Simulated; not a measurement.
# Run report: Cu, geometry relaxation

The run: geometry relaxation of Cu (R-3m, 1 atom in the cell). Method and program: DFT PBEsol, scalar-relativistic, plane waves, PAW, no spin polarisation.

The structure derives from an entry of the Crystallography Open Database. It belongs to a series of runs on one base structure; here: film's bulk on the substrate's plane, third vector and atoms relaxed.

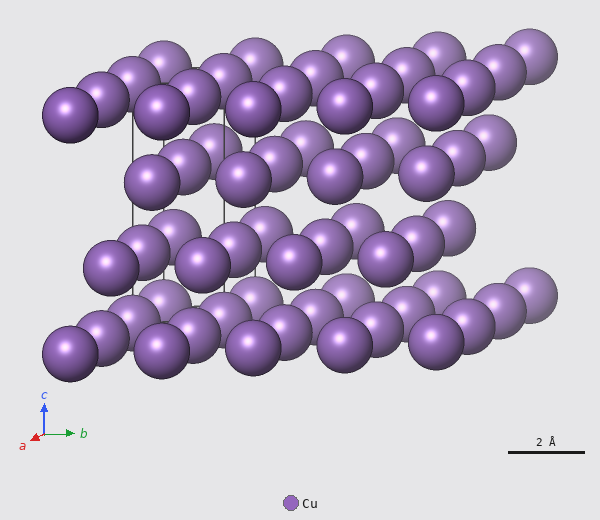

Fig. 1: The input geometry (spheres-only view of the cell 3 times as large as that of the calculation, set on its symmetry axes, repeated 3 × 4 × 1, seen slightly off an axis). An atom can appear more than once, as a periodic image.

## Key numbers

- outcome: converged
- space group (tolerance 0.01 Å): R-3m (166)
- electrons treated: 19
- free energy: −6588.7547 eV
- Fermi energy: 18.347 eV
- gap on the k-point mesh: none (metallic)
- pressure: 7.05 GPa
- final volume: 10.92 Å³
- largest force (length of the vector) at the end: under 0.001 eV/Å
- final cell: a = 2.449 Å, b = 2.449 Å, c = 2.533 Å, α = 90.00°, β = 61.15°, γ = 120.00°
- hardware: 4 threads of Intel Xeon @ 2.50GHz (Skylake/Cascade Lake), 32 GiB of memory available, shared host
- wall time: 15 s (CPU time 53 s)
- peak memory: 0.55 GiB

## Remarks

The program warns: the k-point mesh lowers the symmetry that the run can use.

## Input
```yaml
crystal:
  lattice:
    - [2.4488166067, 0.0, 0.0]
    - [-1.2244083033, 2.1207373906, 0.0]
    - [1.2244083033, 0.7069124635, 2.1289645244]
  atoms:
    - { symbol: Cu, position: [0.0, 0.0, 0.0] }
basis:
  ecutwfc: 420
kpoints:
  mp_grid: { grid: [15, 15, 16] }
hamiltonian:
  xc: pbesol
scf:
  occupations: { method: gaussian, width: 0.1 }
output:
  forces: true
  stress: true
  eigenvalues: true
relax:
  adjacent_minimum: "off"
  f_tol: 0.01
  max_steps: 50
  cell: { fix: [a, b, gamma], stress_tol: 0.1 }
```

Launch command:
```bash
dft run input.yaml --threads 4 --pin off --max-ram 10240MiB --backend cpu --events-out ev --progress --plain --runs-dir out
```

## Log
```
Warning: crystal.symmetry: narrowed to the stabiliser of the k-point mesh — unitary ops 12 → 4; excluded 8 operations that carry a point of the 15×15×16 mesh (shift [0, 0, 0]) off the mesh (the run samples exactly the mesh kpoints.mp_grid names, as under crystal.symmetry.detect: false, and its converged state has the mesh's symmetry, not the crystal's; ε∞, the Born charges and the force constants of a linear response (`dielectric:` by the response, `phonons.method: dfpt`) are averaged over those of the crystal's operations that the state keeps within a tolerance, where `mesh_tensors`, `unaveraged_element` or `gamma_mean_max_change_ev_ang2` stands beside them; a row that `dielectric.field_direction` solves alone is averaged likewise, with nothing beside; a Γ-centred mesh of equal divisions is mapped onto itself by every operation and keeps the whole group, as does a half-shifted one under kpoints.further_shifts: images)
Engine: dft, x86_64-unknown-linux-gnu
Pseudopotentials: kind: paw
Pseudopotential: Cu, paw, valence charge 19, recommended cutoff 420 eV (normal), Cu.paw
Functional definition: PBEsol
  exchange = pbesol_x
  correlation = pbesol_c
Crystal: 1 atoms, lattice volume = 11.056 Å³
Basis set: ecut = 420 eV, 211 PW (Γ), exchange–correlation on 36×36×36 points (8 copies of the dense FFT grid, shifted against one another)
Bands: 14, of which v1, the nominal top of the filled ones, is band 10 counted from 1 (9 counted from 0)
Symmetry: 4 space group operations
k-points: 968 of 3600
Non-local potential: Cu, projectors of the file, l = 0: 3, l = 1: 2, l = 2: 3, l = 3: 1
PAW form: soft (Blöchl's): semilocal exchange-correlation on the pseudo side does not see the compensation charge
PAW frozen core: Cu, regenerated for the run's functional, and the local potential with it (the file was generated under x = pbe(κ = 0.804, μ = 0.2195149727645171), c = pbe(β = 0.06672455060314922))
PAW one-centre angular grid: Cu, 590 points (default); XC on 64 Gauss nodes
Initial density: superposition of atomic densities (neutral atoms: chi_scale 0, normalization atom), corrected by the library's trained network
Initial wavefunctions: pseudopotential atomic-orbital guess
Functional: x = pbesol(κ = 0.804, μ = 0.12345679012345678), c = pbesol(β = 0.046)
SCF iter   1: F=—  HF=-6588.758644 eV  |F-HF|=—  |Δ(HF+E_count)|=         —  Δρ=2.02e-2  dr2=2.30e-2  ethr=1.77e-3  ⟨swp⟩=5.3  Hψ=68439  notcnv=0
preconditioner: auto → none  [metal: Δε(μ)=0.011 eV  Ē_g=17.740 eV  σ=0.100 eV  W_gap=0.06  n_scr=2 (ndim 8)  ℏωp=37.0 eV  f_vac=0.000  D(μ)=0.26/eV (n_scr^D=0)  sad-step TF]
SCF iter   2: F=—  HF=-6588.753439 eV  |F-HF|=—  |Δ(HF+E_count)|=   5.21e-3  Δρ=5.07e-3  dr2=1.58e-3  ethr=1.21e-4  ⟨swp⟩=2.8  Hψ=28638  notcnv=0  defer=238
SCF iter   3: F=—  HF=-6588.753140 eV  |F-HF|=—  |Δ(HF+E_count)|=   2.99e-4  Δρ=1.23e-3  dr2=9.23e-5  ethr=8.33e-6  ⟨swp⟩=1.0  Hψ=13139  notcnv=0  defer=238
SCF iter   4: F=—  HF=-6588.753095 eV  |F-HF|=—  |Δ(HF+E_count)|=   4.49e-5  Δρ=4.95e-5  dr2=4.51e-8  ethr=4.86e-7  ⟨swp⟩=2.1  Hψ=18341  notcnv=0  defer=238
iter 5 did not close the SCF: its close was put off for the readings that it lacked (scf_convergence_deferred on its scf_iter line)
SCF iter   5: F=-6588.753095 eV  HF=-6588.753095 eV  |F-HF|=4.29e-9  |Δ(HF+E_count)|=   3.08e-8  Δρ=1.11e-5  dr2=7.17e-9  ethr=2.37e-10  ⟨swp⟩=2.1  Hψ=21510  notcnv=0  defer=238
SCF iter   6: F=-6588.753095 eV  HF=-6588.753095 eV  |F-HF|=9.09e-12  |Δ(HF+E_count)|=   4.68e-9  Δρ=2.03e-7  dr2=8.85e-13  ethr=3.78e-11  ⟨swp⟩=3.5  Hψ=45611  notcnv=0
SCF 1 converged in 6 iterations: F = -6588.753095 eV  dr2 = 8.85e-13
  greatest PAW one-centre occupation: 1.000 electrons in one spin orbital (limit 2), on the Cu atom at site 0 (counted from 0), in its partial waves of l = 0
relax step   1: F+E_penalty+E_count = -6588.75309476 eV  Δ(F+E_penalty+E_count) = +0.000e0 eV  max|allowed force component| = 0.000e0 eV/Å  Δτ_max = 0.0000 Å  P = +4.949 GPa  Ω = 11.056 Å³  fix = [a, b, gamma]  reactions: a +11.158, b +7.413 GPa; gamma -2.162 GPa/rad  (6 SCF iters, dr2 threshold 1.00e-7 eV, accepted)
Crystal: 1 atoms, lattice volume = 10.999 Å³
Initial density: handed on by an earlier stage of this run
Initial wavefunctions: those handed on with the density
iter 1 solved again at ethr=1.77e-6 eV; its pass at ethr=3.10e-3 eV (dr2=3.37e-4 eV) is discarded
SCF iter   1: F=—  HF=-6588.754272 eV  |F-HF|=—  |Δ(HF+E_count)|=         —  Δρ=2.16e-3  dr2=3.24e-4  ethr=1.77e-6  ⟨swp⟩=2.2  Hψ=85775  notcnv=0
preconditioner: auto → none  [metal: Δε(μ)=0.001 eV  Ē_g=17.884 eV  σ=0.100 eV  W_gap=0.00  n_scr=2 (ndim 8)  ℏωp=37.1 eV  f_vac=0.000  D(μ)=0.26/eV (n_scr^D=0)]
SCF iter   2: F=—  HF=-6588.754205 eV  |F-HF|=—  |Δ(HF+E_count)|=   6.76e-5  Δρ=2.37e-4  dr2=2.62e-6  ethr=1.71e-6  ⟨swp⟩=2.4  Hψ=18968  notcnv=0
SCF iter   3: F=—  HF=-6588.754199 eV  |F-HF|=—  |Δ(HF+E_count)|=   5.76e-6  Δρ=1.39e-4  dr2=1.49e-6  ethr=1.38e-8  ⟨swp⟩=2.3  Hψ=21901  notcnv=0
iter 4 did not close the SCF: its close was put off for the readings that it lacked (scf_convergence_deferred on its scf_iter line)
SCF iter   4: F=-6588.754199 eV  HF=-6588.754198 eV  |F-HF|=1.44e-8  |Δ(HF+E_count)|=   3.81e-7  Δρ=1.79e-5  dr2=8.82e-9  ethr=7.86e-9  ⟨swp⟩=2.4  Hψ=18887  notcnv=0
iter 5 did not close the SCF: its close was put off for the readings that it lacked (scf_convergence_deferred on its scf_iter line)
SCF iter   5: F=-6588.754199 eV  HF=-6588.754199 eV  |F-HF|=3.00e-11  |Δ(HF+E_count)|=   1.90e-8  Δρ=5.85e-7  dr2=2.76e-11  ethr=4.64e-11  ⟨swp⟩=2.0  Hψ=22535  notcnv=0
SCF iter   6: F=-6588.754199 eV  HF=-6588.754199 eV  |F-HF|=1.82e-12  |Δ(HF+E_count)|=  9.09e-13  Δρ=5.64e-8  dr2=1.72e-13  ethr=1.00e-12  ⟨swp⟩=1.2  Hψ=31300  notcnv=0
SCF 2 converged in 6 iterations: F = -6588.754199 eV  dr2 = 1.72e-13
relax step   2: F+E_penalty+E_count = -6588.75419851 eV  Δ(F+E_penalty+E_count) = -1.104e-3 eV  max|allowed force component| = 0.000e0 eV/Å  Δτ_max = 0.0000 Å  P = +5.809 GPa  Ω = 10.999 Å³  energy of the carried Pulay correction = +4.218e-5 eV  fix = [a, b, gamma]  reactions: a +11.797, b +7.821 GPa; gamma -2.295 GPa/rad  (6 SCF iters, dr2 threshold 1.00e-7 eV, accepted)
Crystal: 1 atoms, lattice volume = 10.917 Å³
iter 1 solved again at ethr=3.64e-6 eV; its pass at ethr=3.10e-3 eV (dr2=6.92e-4 eV) is discarded
SCF iter   1: F=—  HF=-6588.754948 eV  |F-HF|=—  |Δ(HF+E_count)|=         —  Δρ=3.10e-3  dr2=6.61e-4  ethr=3.64e-6  ⟨swp⟩=2.2  Hψ=87248  notcnv=0
preconditioner: auto → none  [metal: Δε(μ)=0.019 eV  Ē_g=17.961 eV  σ=0.100 eV  W_gap=0.10  n_scr=2 (ndim 8)  ℏωp=37.3 eV  f_vac=0.000  D(μ)=0.27/eV (n_scr^D=0)]
SCF iter   2: F=—  HF=-6588.754809 eV  |F-HF|=—  |Δ(HF+E_count)|=   1.39e-4  Δρ=3.39e-4  dr2=5.15e-6  ethr=3.48e-6  ⟨swp⟩=2.4  Hψ=18971  notcnv=0
SCF iter   3: F=—  HF=-6588.754798 eV  |F-HF|=—  |Δ(HF+E_count)|=   1.11e-5  Δρ=1.98e-4  dr2=2.98e-6  ethr=2.71e-8  ⟨swp⟩=2.3  Hψ=21998  notcnv=0
iter 4 did not close the SCF: its close was put off for the readings that it lacked (scf_convergence_deferred on its scf_iter line)
SCF iter   4: F=-6588.754797 eV  HF=-6588.754797 eV  |F-HF|=3.08e-8  |Δ(HF+E_count)|=   7.57e-7  Δρ=2.57e-5  dr2=1.80e-8  ethr=1.57e-8  ⟨swp⟩=2.4  Hψ=18724  notcnv=0
iter 5 did not close the SCF: its close was put off for the readings that it lacked (scf_convergence_deferred on its scf_iter line)
SCF iter   5: F=-6588.754797 eV  HF=-6588.754797 eV  |F-HF|=5.46e-12  |Δ(HF+E_count)|=   4.18e-8  Δρ=6.69e-7  dr2=2.36e-11  ethr=9.45e-11  ⟨swp⟩=2.0  Hψ=22678  notcnv=0
SCF iter   6: F=-6588.754797 eV  HF=-6588.754797 eV  |F-HF|=9.09e-13  |Δ(HF+E_count)|=  1.73e-11  Δρ=9.05e-8  dr2=4.20e-13  ethr=1.00e-12  ⟨swp⟩=1.4  Hψ=32032  notcnv=0
SCF 3 converged in 6 iterations: F = -6588.754797 eV  dr2 = 4.20e-13
relax step   3: F+E_penalty+E_count = -6588.75479709 eV  Δ(F+E_penalty+E_count) = -5.986e-4 eV  max|allowed force component| = 0.000e0 eV/Å  Δτ_max = 0.0000 Å  P = +7.106 GPa  Ω = 10.917 Å³  energy of the carried Pulay correction = +1.029e-4 eV  fix = [a, b, gamma]  reactions: a +12.766, b +8.439 GPa; gamma -2.498 GPa/rad  (6 SCF iters, dr2 threshold 1.00e-7 eV, accepted)
Crystal: 1 atoms, lattice volume = 10.921 Å³
iter 1 solved again at ethr=8.55e-9 eV; its pass at ethr=3.10e-3 eV (dr2=1.62e-6 eV) is discarded
SCF iter   1: F=—  HF=-6588.754796 eV  |F-HF|=—  |Δ(HF+E_count)|=         —  Δρ=1.51e-4  dr2=1.57e-6  ethr=8.55e-9  ⟨swp⟩=2.2  Hψ=85167  notcnv=0
preconditioner: auto → none  [metal: Δε(μ)=0.019 eV  Ē_g=17.975 eV  σ=0.100 eV  W_gap=0.11  n_scr=2 (ndim 8)  ℏωp=37.3 eV  f_vac=0.000  D(μ)=0.27/eV (n_scr^D=0)]
SCF iter   2: F=—  HF=-6588.754796 eV  |F-HF|=—  |Δ(HF+E_count)|=   6.31e-7  Δρ=1.66e-5  dr2=1.20e-8  ethr=8.26e-9  ⟨swp⟩=2.4  Hψ=19000  notcnv=0
iter 3 did not close the SCF: its close was put off for the readings that it lacked (scf_convergence_deferred on its scf_iter line)
SCF iter   3: F=-6588.754795 eV  HF=-6588.754795 eV  |F-HF|=4.40e-9  |Δ(HF+E_count)|=   1.60e-8  Δρ=9.68e-6  dr2=7.11e-9  ethr=6.34e-11  ⟨swp⟩=2.2  Hψ=21922  notcnv=0
iter 4 did not close the SCF: its close was put off for the readings that it lacked (scf_convergence_deferred on its scf_iter line)
SCF iter   4: F=-6588.754795 eV  HF=-6588.754795 eV  |F-HF|=7.73e-11  |Δ(HF+E_count)|=   1.77e-9  Δρ=1.28e-6  dr2=4.45e-11  ethr=3.74e-11  ⟨swp⟩=2.4  Hψ=18686  notcnv=0
iter 5 did not close the SCF: its close was put off for the readings that it lacked (scf_convergence_deferred on its scf_iter line)
SCF iter   5: F=-6588.754795 eV  HF=-6588.754795 eV  |F-HF|=9.09e-13  |Δ(HF+E_count)|=  1.08e-10  Δρ=3.48e-8  dr2=6.73e-14  ethr=1.00e-12  ⟨swp⟩=2.1  Hψ=21747  notcnv=0
SCF iter   6: F=-6588.754795 eV  HF=-6588.754795 eV  |F-HF|=0.00e0  |Δ(HF+E_count)|=    0.00e0  Δρ=4.54e-9  dr2=1.04e-15  ethr=1.00e-12  ⟨swp⟩=1.0  Hψ=30978  notcnv=0
SCF 4 converged in 6 iterations: F = -6588.754795 eV  dr2 = 1.04e-15
relax step   4: F+E_penalty+E_count = -6588.75479548 eV  Δ(F+E_penalty+E_count) = +1.607e-6 eV  max|allowed force component| = 0.000e0 eV/Å  Δτ_max = 0.0000 Å  P = +7.041 GPa  Ω = 10.921 Å³  energy of the carried Pulay correction = +9.995e-5 eV  fix = [a, b, gamma]  reactions: a +12.717, b +8.409 GPa; gamma -2.487 GPa/rad  (6 SCF iters, dr2 threshold 3.13e-8 eV, accepted)
Initial wavefunctions: pseudopotential atomic-orbital guess (no wavefunctions were taken with the density)
iter 1 solved again at ethr=3.67e-10 eV; its pass at ethr=3.10e-3 eV (dr2=6.97e-8 eV) is discarded
SCF iter   1: F=—  HF=-6588.754687 eV  |F-HF|=—  |Δ(HF+E_count)|=         —  Δρ=3.82e-5  dr2=2.12e-8  ethr=3.67e-10  ⟨swp⟩=4.2  Hψ=116881  notcnv=0
SCF iter   2: F=—  HF=-6588.754687 eV  |F-HF|=—  |Δ(HF+E_count)|=   2.92e-7  Δρ=2.16e-5  dr2=1.74e-8  ethr=1.11e-10  ⟨swp⟩=2.0  Hψ=21802  notcnv=0
SCF iter   3: F=—  HF=-6588.754687 eV  |F-HF|=—  |Δ(HF+E_count)|=   4.99e-9  Δρ=7.45e-6  dr2=2.10e-9  ethr=9.14e-11  ⟨swp⟩=1.7  Hψ=16205  notcnv=0
iter 4 did not close the SCF: its close was put off for the readings that it lacked (scf_convergence_deferred on its scf_iter line)
SCF iter   4: F=-6588.754687 eV  HF=-6588.754687 eV  |F-HF|=1.27e-11  |Δ(HF+E_count)|=  5.73e-10  Δρ=8.20e-7  dr2=1.48e-11  ethr=1.11e-11  ⟨swp⟩=2.0  Hψ=18592  notcnv=0
iter 5 did not close the SCF: its close was put off for the readings that it lacked (scf_convergence_deferred on its scf_iter line)
SCF iter   5: F=-6588.754687 eV  HF=-6588.754687 eV  |F-HF|=3.64e-12  |Δ(HF+E_count)|=  1.27e-11  Δρ=3.55e-8  dr2=4.55e-14  ethr=1.00e-12  ⟨swp⟩=1.0  Hψ=13552  notcnv=0
iter 6 did not close the SCF: its close was put off for the readings that it lacked (scf_convergence_deferred on its scf_iter line)
SCF iter   6: F=-6588.754687 eV  HF=-6588.754687 eV  |F-HF|=9.09e-13  |Δ(HF+E_count)|=  1.82e-12  Δρ=2.12e-9  dr2=1.35e-16  ethr=1.00e-12  ⟨swp⟩=1.0  Hψ=13552  notcnv=0
iter 7 did not close the SCF: its close was put off for the readings that it lacked (scf_convergence_deferred on its scf_iter line)
SCF iter   7: F=-6588.754687 eV  HF=-6588.754687 eV  |F-HF|=0.00e0  |Δ(HF+E_count)|=    0.00e0  Δρ=1.93e-10  dr2=1.37e-18  ethr=1.00e-12  ⟨swp⟩=1.0  Hψ=13552  notcnv=0
SCF iter   8: F=-6588.754687 eV  HF=-6588.754687 eV  |F-HF|=9.09e-13  |Δ(HF+E_count)|=    0.00e0  Δρ=2.07e-11  dr2=1.61e-20  ethr=1.00e-12  ⟨swp⟩=1.1  Hψ=31103  notcnv=0
SCF 5 converged in 8 iterations: F = -6588.754687 eV  dr2 = 1.61e-20
relax step   5: F+E_penalty+E_count = -6588.75468676 eV  Δ(F+E_penalty+E_count) = +1.087e-4 eV  max|allowed force component| = 0.000e0 eV/Å  Δτ_max = 0.0000 Å  P = +7.052 GPa  Ω = 10.921 Å³  fix = [a, b, gamma]  reactions: a +12.725, b +8.414 GPa; gamma -2.489 GPa/rad  stress off target by 1.68e-2 GPa on what of the cell is left free  SCF on the basis re-selected at this cell (its energy is not comparable with the rows above)  (8 SCF iters)
```

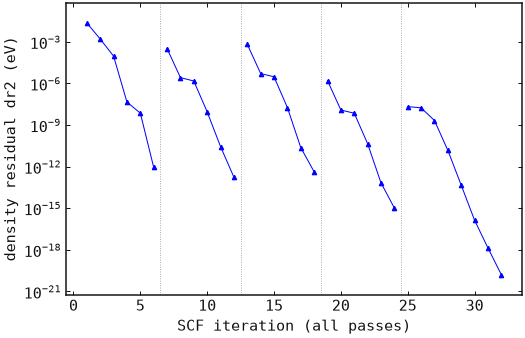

Fig. 2: Convergence of the self-consistent field: density residual dr2 against the SCF iteration. The dotted lines part the SCF passes of the relaxation: geometry steps, rejected trials and re-solves on a re-selected basis. The 5 passes take 6 to 8 iterations each, 32 in all.

```
basis re-selected at this cell: Δ(F+E_penalty+E_count) = +1.087e-4 eV, ΔP = +0.011 GPa vs the last step (what re-selecting the basis moved, of the pressure what is left beyond the Pulay correction that the steps carried, after the strain that the cell walked since its last selection, with what the two solves' SCF thresholds leave and, on support functions, any second-order correction that the steps lacked; it is no measure of the basis error at this ecutwfc). This SCF's stress stands 1.68e-2 GPa from its target on what of the cell is left free (relax.cell.stress_tol is 1.00e-1 GPa) and its largest allowed force component is 0.00e0 eV/Å (relax.f_tol is 1.00e-2 eV/Å): within both
SCF converged after 8 iterations
Free energy (F): -6588.754687 eV
Harris-Foulkes:  -6588.754687 eV  (|F-HF|=9.09e-13)
Internal energy: -6588.753332 eV  (E = F + TS)
E sigma→0 (E₀):  -6588.754009 eV
Entropy (-TS):   -0.001355 eV (-1.355 meV/atom)
Fermi energy:    18.346731 eV
--- Per-component energies (eV) ---
  E_band       = -332.204051
  E_kinetic    = 301.221150
  E_local      = -3906.776305  (includes V_loc(G=0)·N_el)
  E_nonlocal   = 390.754717
  E_hartree    = 1723.325384
  E_xc         = -89.772336
  E_vxc        = -116.383839  (∫ρ·V_xc dr)
  E_paw        = -1625.401405  (= ΣΔE_a)
  E_vpaw       = -447.670793  (= ΣTr[D̂ρ^β])
  E_aug_tail   = 0.000250  (compensation charges beyond the density's cutoff)
  E_ewald      = -3382.310989
  E_core_change = 0.206202  (= ΣΔE_core)
  E_smearing   = -0.001355  (= −TS)
  E_closure    = -0.000000  (closes the sum)
  Σ components = -6588.754687   (vs F -6588.754687, Δ=0.00e0)
--- Forces (eV/Å), atoms counted from 1 ---
  atom   1  Cu    -0.00000000     0.00000000     0.00000000
  max |Σ_I F_I| component: 9.86e-32 eV/Å
--- Stress (GPa, compression-positive) ---
       10.595553       0.044846      -0.005034
        0.044846      10.543769      -0.002906
       -0.005034      -0.002906       0.016712
  P = ⅓ Tr σ = 7.0520 GPa (70.520 kbar)
--- Band table (eV; the first three rows and the last of 968) ---
  k-point 0: bands = ["-94.1181", "-51.5638", "-51.5633", "-51.5462", "8.2706", "14.8797", "15.1533", "15.1542", "16.0490", "16.0544", "40.9128", "43.6320", "45.5186", "45.5448"]
  k-point 1: bands = ["-94.1174", "-51.5644", "-51.5639", "-51.5510", "8.4106", "14.8524", "15.1711", "15.1721", "16.0472", "16.0523", "39.2963", "43.0936", "45.1089", "45.1323"]
  k-point 2: bands = ["-94.1157", "-51.5661", "-51.5656", "-51.5647", "8.8244", "14.7807", "15.2116", "15.2125", "16.0537", "16.0581", "36.2679", "42.8539", "44.4036", "44.4222"]
  k-point 967: bands = ["-94.0954", "-51.7206", "-51.5961", "-51.5660", "12.8727", "14.8928", "15.1562", "16.2273", "16.6071", "17.8519", "22.7748", "39.1066", "39.9249", "40.1754"]
--- Relaxed structure (4 steps of the walk, 4 accepted, 1 SCFs on fresh bases) ---
  F+E_penalty+E_count = -6588.75468676 eV   max|allowed force component| = 0.000e0 eV/Å   (the final SCF, on the basis selected at the relaxed cell)
  cell:  # Å, volume = 10.9214 Å³
    - [2.448816242433765, -2.1033428653284602e-7, -0.0013356683316339297]
    - [-1.2244083033217166, 2.1207373906201314, -2.568349838814984e-12]
    - [1.2232468503826224, 0.706241898337081, 2.1020882162562664]
  atoms:
    - { symbol: Cu, position: [0.0, 0.0, 0.0] }
```

## Trajectory as extended XYZ (Å, eV, eV/Å), 5 frames, from step=1 to step=5
```
1
Lattice="2.4488 0.0000 0.0000 -1.2244 2.1207 0.0000 1.2244 0.7069 2.1290" Properties=species:S:1:pos:R:3:forces:R:3 step=1 energy=-6588.75310 pressure_GPa=4.95
Cu    0.0000    0.0000    0.0000    0.0000   0.0000   0.0000
1
Lattice="2.4488 0.0000 -0.0006 -1.2244 2.1207 0.0000 1.2239 0.7066 2.1176" Properties=species:S:1:pos:R:3:forces:R:3 step=2 energy=-6588.75420 pressure_GPa=5.81
Cu    0.0000    0.0000    0.0000    0.0000   0.0000   0.0000
1
Lattice="2.4488 0.0000 -0.0014 -1.2244 2.1207 0.0000 1.2232 0.7062 2.1013" Properties=species:S:1:pos:R:3:forces:R:3 step=3 energy=-6588.75480 pressure_GPa=7.11
Cu    0.0000    0.0000    0.0000    0.0000   0.0000   0.0000
1
Lattice="2.4488 0.0000 -0.0013 -1.2244 2.1207 0.0000 1.2232 0.7062 2.1021" Properties=species:S:1:pos:R:3:forces:R:3 step=4 energy=-6588.75479 pressure_GPa=7.04
Cu    0.0000    0.0000    0.0000    0.0000   0.0000   0.0000
1
Lattice="2.4488 0.0000 -0.0013 -1.2244 2.1207 0.0000 1.2232 0.7062 2.1021" Properties=species:S:1:pos:R:3:forces:R:3 step=5 energy=-6588.75469 pressure_GPa=7.05
Cu    0.0000    0.0000    0.0000    0.0000   0.0000   0.0000
```
